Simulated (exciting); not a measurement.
# The O K absorption edge of LaOF, electron and core hole interacting

LaOF, trigonal, space group R3̄m (No. 166); a = 4.051 Å and c = 20.212 Å. The absorbing O atom has four La at 2.59 Å, three O at 2.77 Å and three F at 2.91 Å as nearest neighbours. The O K edge comes from the Bethe–Salpeter equation on LDA bands in exciting, an all-electron program, with 57 empty bands on 3 × 3 × 3 k-points and a Lorentzian half width of 0.45 eV. One curve leaves out the interaction between the excited electron and the core hole.

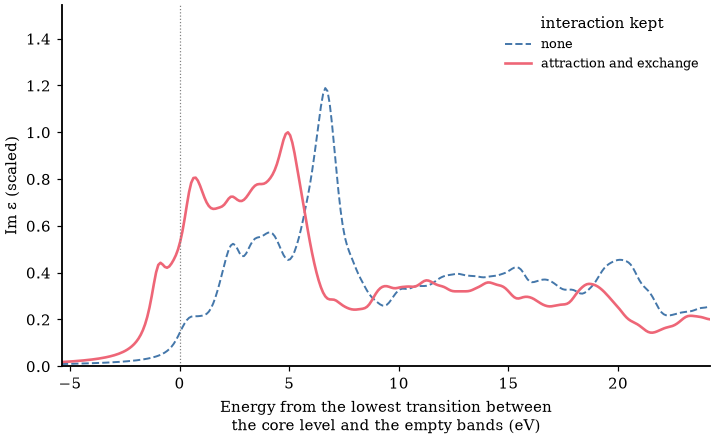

In the range drawn the curve without any interaction is highest at 6.7 eV, the one with the full interaction at 4.9 eV. Of the absorption drawn, the part below 3 eV rises from 11 to 28 %: the attraction between the electron and the hole moves weight down. The maximum at −0.9 eV lies under the onset: there the electron is bound to the core hole. On 27 k-points such energies aren't converged. With 27 k-points the small features at higher energy aren't all real. Absolute edge energies aren't given, since Kohn–Sham levels miss them by far.

Values given without a source come from calculations.

Measured cost of this study's runs, whether or not they are used above (exciting, LDA, LAPW, LaOF, 6 atoms, k-mesh 3×3×3), on shared hosts:

| run | empty bands | hardware | runs | wall time |
| --- | --- | --- | --- | --- |
| SCF | – | 2 MPI ranks of Arm Neoverse V2 | 2 | 45 to 51 s each |
| core-level BSE | 57 | 2 MPI ranks of Arm Neoverse V2 | 1 | 32 min |
| independent-particle core spectrum, from stored matrix elements | 57 | 2 threads of Arm Neoverse V2 | 1 | 3 s |

Each time is that of one step. Some steps read the files of earlier runs, which need not all be listed here.
